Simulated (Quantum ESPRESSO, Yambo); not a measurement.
# TlBr (Pm-3m): G0W0 with Yambo, start to end, part 3 of 3

Wanted: ground state, empty states, screening and self-energy for TlBr (Pm-3m).

Quantum ESPRESSO 7.5 and Yambo 5.3.0; PBE and many-body steps on it, plane waves. Known limits of the many-body steps: not at the basis limit; coarse k mesh.

So far. Step 3 (Bands along the symmetry lines): The gap is 1.252 eV, as in the run before at this level. Step 4 (Empty states on the mesh, 4×4×4 mesh, 252 bands): On this mesh the gap is 1.252 eV.

### 6. Screening and self-energy, 4×4×4 mesh, 252 bands, screening to 156.5 eV

Now the one-shot GW correction: screening in the RPA, then the self-energy of the levels asked for.

This step: G0W0 on PBE with spin-orbit coupling, plane waves, norm-conserving pseudopotentials.

gw4.in reads:

```
HF_and_locXC
gw0
dyson
ppa
em1d
rim_cut
RandQpts= 1000000
RandGvec= 1 RL
EXXRLvcs= 76 Ry
VXCRLvcs= 304 Ry
Chimod= "HARTREE"
% BndsRnXp
 1 | 252 |
%
NGsBlkXp= 11.5 Ry
% LongDrXp
 1 | 1 | 1 |
%
% GbndRnge
 1 | 252 |
%
DysSolver= "n"
ExtendOut
PPAPntXp= 27.21138 eV
% QPkrange
 3 | 3 | 35 | 42 |
 10 | 10 | 35 | 42 |
 1 | 1 | 35 | 42 |
%
```

The run is started by

```
OMP_NUM_THREADS=1 mpirun -n 4 yambo -F gw4.in -J gw4 -C gw4 > gw4.log
```

The program printed:

```text
 Yambo, version 5.3.0

 [02] CORE Variables Setup
 =========================

  [... cell, symmetries and grids as in the set-up ...]

  [02.05] Energies & Occupations
  ==============================

  [X] === General ===
  [X] Electronic Temperature                        :  0.000000  0.000000 [eV K]
  [X] Bosonic    Temperature                        :  0.000000  0.000000 [eV K]
  [X] Finite Temperature mode                       : no
  [X] El. density                                   :  0.60275E+24 [cm-3]
  [X] Fermi Level                                   :  7.565576 [eV]

  [X] === Gaps and Widths ===
  [X] Conduction Band Min                           :  1.251539 [eV]
  [X] Valence Band Max                              :  0.000000 [eV]
  [X] Filled Bands                                  :   38
  [X] Empty Bands                                   :   39  252
  [X] Direct Gap                                    :  1.652492 [eV]
  [X] Direct Gap localized at k                     :  3
  [X] Indirect Gap                                  :  1.251539 [eV]
  [X] Indirect Gap between kpts                     :   3  10
  [X] Last valence band width                       :  1.849228 [eV]
  [X] 1st conduction band width                     :  4.390725 [eV]

 [03] Transferred momenta grid and indexing
 ==========================================

 IBZ Q-points                                      :  10
 BZ  Q-points                                      :   64

 K/Q-points units:
 rlu = crystal or reduced units; cc = cartesian coordinates; iku = interal k-units

 Q [ 1]         [rlu]:  0.000000  0.000000  0.000000
 Q [ 2]         [rlu]:  0.000000  0.000000  0.250000
 Q [ 3]         [rlu]:  0.000000  0.000000 -0.500000
 Q [ 4]         [rlu]:  0.000000  0.250000  0.250000
 Q [ 5]         [rlu]:  0.000000  0.250000 -0.500000
 Q [ 6]         [rlu]:  0.000000 -0.500000 -0.500000
 Q [ 7]         [rlu]:  0.250000  0.250000  0.250000
 Q [ 8]         [rlu]:  0.250000  0.250000 -0.500000
 Q [ 9]         [rlu]:  0.250000 -0.500000 -0.500000
 Q [10]         [rlu]: -0.500000 -0.500000 -0.500000

 [04] Coloumb potential Random Integration (RIM)
 ===============================================

  [04.01] RIM initialization
  ==========================

  * Diagonal components only detected *

  8 x (sBL volume)        :  0.072879 [a.u.]
  sBZ random points       :  1000000
  Points outside the sBZ  :   7992674
  RL volume               :  0.583034 [a.u.]
  Integrated volume       :  0.583568 [a.u.]

  [04.02] RIM integrals
  =====================

  Gamma point sphere radius             :  0.075768 [a.u.]
  Points outside the sphere             :   799758
  [Int_sBZ(q=0) 1/q^2]*(Vol_sBZ)^(-1/3) =:  7.677921
                                 should be <:  7.795600

  Summary of Coulomb integrals for non-metallic bands |Q|[au] RIM/Bare

  Q [1] 0.100000E-4 0.984904 * Q [2] 0.208852 1.050352
  Q [4] 0.295361 1.048056 * Q [7] 0.361742 1.034451
  Q [3] 0.417703 1.019613 * Q [5] 0.467007 1.017752
  Q [8] 0.511580 1.015471 * Q [6] 0.590722 1.012155
  Q [9] 0.626555 1.010963 * Q [10] 0.723483 1.008585

 [05] Dipoles
 ============

  [05.01] Setup: observables and procedures
  =========================================

  [WARNING] [x,Vnl] slows the Dipoles computation. To neglect it rename the ns.kb_pp file

 [06] Dynamic Dielectric Matrix (PPA)
 ====================================

 [WR./gw4//ndb.pp]---------------------------------------------------------------
  Brillouin Zone Q/K grids (IBZ/BZ)                :   10   64   10   64
  RL vectors                                       :   6031 [WF]
  Coulomb cutoff potential                         : none
  Electronic Temperature                           :  0.000000 [K]
  Bosonic    Temperature                           :  0.000000 [K]
  PPA    diel. fun.  energies                      : Perdew, Burke & Ernzerhof(X)+Perdew, Burke & Ernzerhof(C)
  wavefunctions                                    : Perdew, Burke & Ernzerhof(X)+Perdew, Burke & Ernzerhof(C)
  Global Gauge                                     : length
  X matrix size                                    :   341
  X band range                                     :    1  252
  X e/h energy range                               : -1.000000 -1.000000 [eV]
  X Time ordering                                  : R
  X Hxc Kernel                                     : HARTREE
  X Drude frequency                                :  0.000000  0.000000
  X poles                                          :  100.0000 [o/o]
  RL vectors in the sum                            :   6031
  [r,Vnl] included                                 : yes
  Field direction                                  :  0.577350E-5  0.577350E-5  0.577350E-5
  BZ energy Double Grid                            : no
  BZ energy DbGd points                            : 0
  BZ Q point size factor                           : -1.000000
  X Optical Averaged directions                    : none

 [07] Local Exchange-Correlation + Non-Local Fock
 ================================================

 [VXC] Plane waves :   38089
 [EXS] Plane waves :   4801

 QP @ state[ 1 ] K range:  1  1
 QP @ state[ 1 ] b range:   35   42
 QP @ state[ 2 ] K range:  3  3
 QP @ state[ 2 ] b range:   35   42
 QP @ state[ 3 ] K range:  10  10
 QP @ state[ 3 ] b range:   35   42

 [xc] Functional : Perdew, Burke & Ernzerhof(X)+Perdew, Burke & Ernzerhof(C)
 [xc] LIBXC used to calculate xc functional
  PP Number of Atomic Species                      :  2
  NLCC RL compoments                               :   38089
  PP Number of Atomic Species                      :  2
  NLCC RL compoments                               :   38089

 [xc] E_xc :  -27.30435 [Ha]
      E_xc :  -54.60869 [Ry]

  Local XC kind (lXC) : Perdew, Burke & Ernzerhof(X)+Perdew, Burke & Ernzerhof(C)
  Non-Local XC kind (nlXC) : Hartree-Fock

  Corrections @ K [1] :  [eV]
 <35|nlXC|35> = -18.60205 -0.58009E-17 <35|lXC|35> = -13.82069  0.63175E-09
 <36|nlXC|36> = -18.60201 -0.32375E-17 <36|lXC|36> = -13.82069  0.21996E-09
 <37|nlXC|37> = -18.60201 -0.19996E-17 <37|lXC|37> = -13.82069  0.33167E-09
 <38|nlXC|38> = -18.60212 -0.14744E-16 <38|lXC|38> = -13.82069  0.153010E-8
 <39|nlXC|39> = -7.629123  0.14866E-17 <39|lXC|39> = -12.23347  0.91103E-10
 <40|nlXC|40> = -7.629123  0.21025E-17 <40|lXC|40> = -12.23347  0.113872E-8
 <41|nlXC|41> = -4.248028 -0.40541E-18 <41|lXC|41> = -8.559952  0.70425E-09
 <42|nlXC|42> = -4.248023  0.22103E-17 <42|lXC|42> = -8.559951  0.172806E-8

  Corrections @ K [3] :  [eV]
 <35|nlXC|35> = -19.49759 -0.27100E-18 <35|lXC|35> = -14.71501  0.122450E-8
 <36|nlXC|36> = -19.49759 -0.12281E-16 <36|lXC|36> = -14.71501  0.36253E-10
[...]
Corrections @ K [10] :  [eV]
[...]
<38|nlXC|38> = -18.53911  0.94950E-17 <38|lXC|38> = -13.64988 -0.67779E-09
 <39|nlXC|39> = -5.954521  0.45753E-18 <39|lXC|39> = -9.288661 -0.80625E-09
 <40|nlXC|40> = -5.954521  0.37509E-17 <40|lXC|40> = -9.288661  0.70559E-09
 <41|nlXC|41> = -5.238885  0.16851E-17 <41|lXC|41> = -8.715167  0.44473E-10
 <42|nlXC|42> = -5.239014 -0.79399E-18 <42|lXC|42> = -8.715167 -0.125479E-8

  [07.01] Hartree-Fock occupations report
  =======================================

  [Hartree-Fock] === General ===
  [Hartree-Fock] Electronic Temperature             :  0.000000  0.000000 [eV K]
  [Hartree-Fock] Bosonic    Temperature             :  0.000000  0.000000 [eV K]
  [Hartree-Fock] Finite Temperature mode            : no
  [Hartree-Fock] El. density                        :  0.60275E+24 [cm-3]
  [Hartree-Fock] Fermi Level                        :  7.565576 [eV]

  [Hartree-Fock] === Gaps and Widths ===
  [Hartree-Fock] Conduction Band Min                :  2.704821 [eV]
  [Hartree-Fock] Valence Band Max                   : -0.377297 [eV]
  [Hartree-Fock] Filled Bands                       :   38
  [Hartree-Fock] Empty Bands                        :   39  252
  [Hartree-Fock] Direct Gap                         :  3.690524 [eV]
  [Hartree-Fock] Direct Gap localized at k          :   4
  [Hartree-Fock] Indirect Gap                       :  3.082119 [eV]
  [Hartree-Fock] Indirect Gap between kpts          :   4   9
  [Hartree-Fock] Last valence band width            :  6.361167 [eV]
  [Hartree-Fock] 1st conduction band width          :  7.541791 [eV]

 [08] Dyson equation: Newton solver
 ==================================

  [08.01] G0W0 (W PPA)
  ====================

  [  GW  ] Bands range     :    1  252
  [GW/PPA] G damping       :  0.100000 [eV]

  QP @ state[ 1 ] K range:  1  1
  QP @ state[ 1 ] b range:   35   42
  QP @ state[ 2 ] K range:  3  3
  QP @ state[ 2 ] b range:   35   42
  QP @ state[ 3 ] K range:  10  10
  QP @ state[ 3 ] b range:   35   42

   Sc/G bands                                       :    1  252
   Sc/G damping                                     :  0.100000 ev
   Sc bands terminator                              : no
   Sx RL components                                 :   4801

   QP @ state[ 1 ] K range                          :  1  1
   QP @ state[ 1 ] b range                          :   35   42
   QP @ state[ 2 ] K range                          :  3  3
   QP @ state[ 2 ] b range                          :   35   42
   QP @ state[ 3 ] K range                          :  10  10
   QP @ state[ 3 ] b range                          :   35   42
   GF energies kind                                 : Perdew, Burke & Ernzerhof(X)+Perdew, Burke & Ernzerhof(C)
   GF WF`s kind                                     : Perdew, Burke & Ernzerhof(X)+Perdew, Burke & Ernzerhof(C)
   Xs energies kind                                 : Perdew, Burke & Ernzerhof(X)+Perdew, Burke & Ernzerhof(C)
   Xs WF`s kind                                     : Perdew, Burke & Ernzerhof(X)+Perdew, Burke & Ernzerhof(C)

 [11] Game Over & Game summary
```

This step gave:

| Item | Value |
| --- | --- |
| G0W0 gap on the points computed | 2.920 eV |
| starting gap on the mesh | 1.252 eV |
| k of the valence top | 0, 0, -0.5 |
| k of the conduction bottom | -0.5, -0.5, -0.5 |
| least direct G0W0 gap on the computed points | 3.190 eV |
| Z at the valence top | 0.8062 |
| Z at the conduction bottom | 0.8288 |

The gap on the mesh goes from 1.25 eV to 2.92 eV, a correction of +1.67 eV.

Limits: finite bands, cutoff and mesh; coarse k mesh. v1 is the top filled band, c1 the lowest empty one. Levels before and after the correction, in eV, zero at the valence-band top of each column:

```csv
,conduction bottom,valence top
Kohn-Sham,1.25,0.00
G0W0,2.92,0.00
```

```csv
,level,energy (eV)
Kohn-Sham,(0 0 -0.5) v3,-0.685
Kohn-Sham,(0 0 -0.5) v2-v1,0.000
Kohn-Sham,(0 0 -0.5) c1-c2,1.652
Kohn-Sham,(0 0 -0.5) c3,5.147
Kohn-Sham,(-0.5 -0.5 -0.5) v3-v1,-1.849
Kohn-Sham,(-0.5 -0.5 -0.5) c1-c2,1.252
Kohn-Sham,(-0.5 -0.5 -0.5) c3,2.442
G0W0,(0 0 -0.5) v3,-0.993
G0W0,(0 0 -0.5) v2-v1,0.000
G0W0,(0 0 -0.5) c1-c2,3.190
G0W0,(0 0 -0.5) c3,7.105
G0W0,(-0.5 -0.5 -0.5) v3-v1,-2.130
G0W0,(-0.5 -0.5 -0.5) c1-c2,2.920
G0W0,(-0.5 -0.5 -0.5) c3,3.998
```

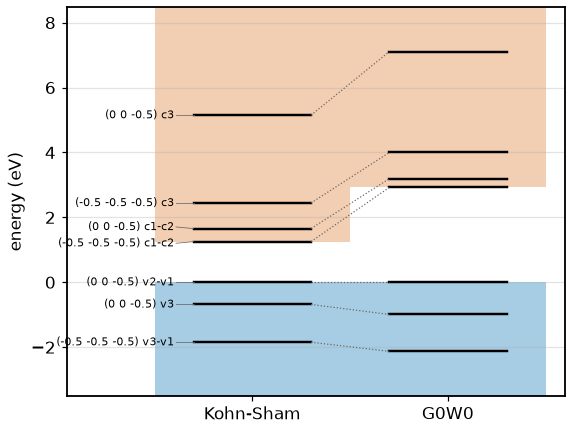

Levels before and after the correction. Shaded: valence and conduction bands.

### 7. Where the time went

Times are wall times on the hardware named with each run, good to a factor of about two.

```csv
step,time,memory (GiB)
ground state,42 s,0.62
bands along the symmetry lines,29 s,0.41
empty states on the mesh,90 s,1.0
```

### 8. Summary of results

| Item | Value |
| --- | --- |
| PBE gap | 1.25 eV, indirect |
| G0W0 gap on the mesh | 2.92 eV |
| GW settings | 4×4×4 mesh, 252 bands, screening to 156.5 eV, Godby-Needs plasmon pole |
| known limits | not at the basis limit; coarse k mesh |

**Reading.** G0W0 moves the gap on the mesh from 1.25 eV to 2.92 eV (+1.67 eV), with Z of 0.81 and 0.83 at the edges. Only 3 of the mesh's irreducible points were corrected, so a valley elsewhere could overtake. The dearest step here is «screening and self-energy». Bands and cutoff are finite, so the gap is not at the basis limit. The miss can reach some tenths of an eV and take either sign; the mesh is an error of its own. In the G0W0 run levels were corrected at 3 k points alone, so a gap called «on the mesh» is the least over those, and an edge elsewhere would be missed. The 4×4×4 mesh is coarse for this cell, which bears on the long-range parts of exchange and screening.

[Paths, hosts, dates, memory and timing lines, banners, echoed tables and standing remarks are left out of the program output.]

[Logs are printed without paths, hosts, clocks, repeated set-up lines and the standing remarks that a program may print on its own settings, such as how far it seeks lower states.]

[Runs of the session that timed out or met a known fault of the program may be left out.]

[Hosts, paths, dates, database ids (printed as entryN), source tags and the programs' standing remarks are cut or masked in the printed files.]
